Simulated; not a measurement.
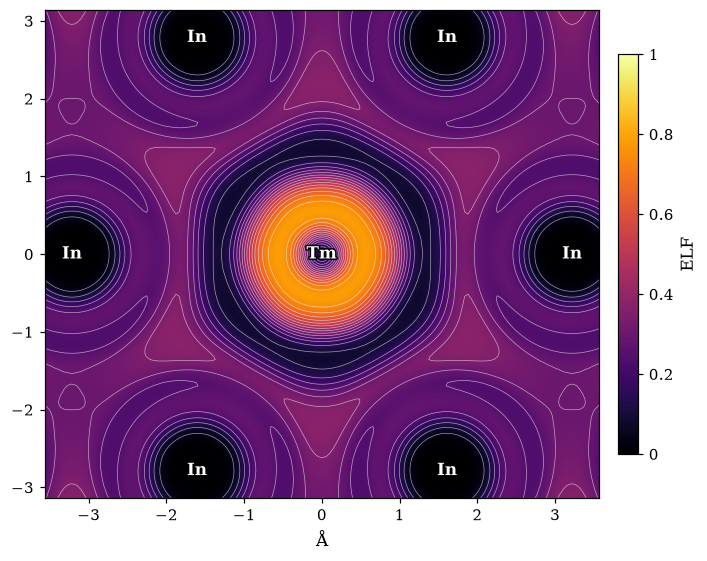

Figure. TmIn$_{3}$. Electron localisation function on the (111) plane of the conventional cell.

Space group Pm-3m; the SCF solution may not be the lowest one; no Hubbard U on the f states and no spin–orbit coupling; the program warned that an open shell was started evenly filled; spin-polarised.

Theory: DFT PBEsol, plane waves, PAW.

In a PAW calculation such maps are meaningful between the atoms, not at the nuclei.

The calculation's input:

```
crystal:
  lattice:
    - [4.549, 0.0, 0.0]
    - [0.0, 4.549, 0.0]
    - [0.0, 0.0, 4.549]
  atoms:
    - { symbol: Tm, position: [0.0, 0.0, 0.0] }
    - { symbol: In, position: [0.0, 0.5, 0.5] }
    - { symbol: In, position: [0.5, 0.0, 0.5] }
    - { symbol: In, position: [0.5, 0.5, 0.0] }
kpoints:
  mp_grid:
    grid: [8, 8, 8]
hamiltonian:
  xc: pbesol
magnetization:
  spin_polarized: true
  per_species:
    Tm: 1.4
scf:
  occupations:
    method: fermi_dirac
    width: 0.1
output:
  write_density: true
  write_potential: true
  volumetric_format: npy
  elf: true
  bader: true
```

Launched as:

```sh
python run_report.py
```

Below, planes, directions and counts refer to the conventional cell (a = 4.55 Å, b = 4.55 Å, c = 4.55 Å, α = 90.00°, β = 90.00°, γ = 90.00°).

Q: Describe what can be read from this map.

A: The section cuts through Tm and In sites.
Tm–In (3.22 Å): the ELF is about 0.20 at the midpoint and 0.10 at its lowest between the atoms; no shared electron pair shows on this line.
In–In (3.22 Å): the ELF is about 0.35 at the midpoint (no localised pair shows between them).
The features right at Tm lie inside the PAW spheres, where the map follows smoothed inner orbitals and isn't to be read closely.

The run behind this (4 atoms in its input) took 70 s of wall time on one thread of Arm Neoverse V1. The host was shared with other jobs. The program was a development build.
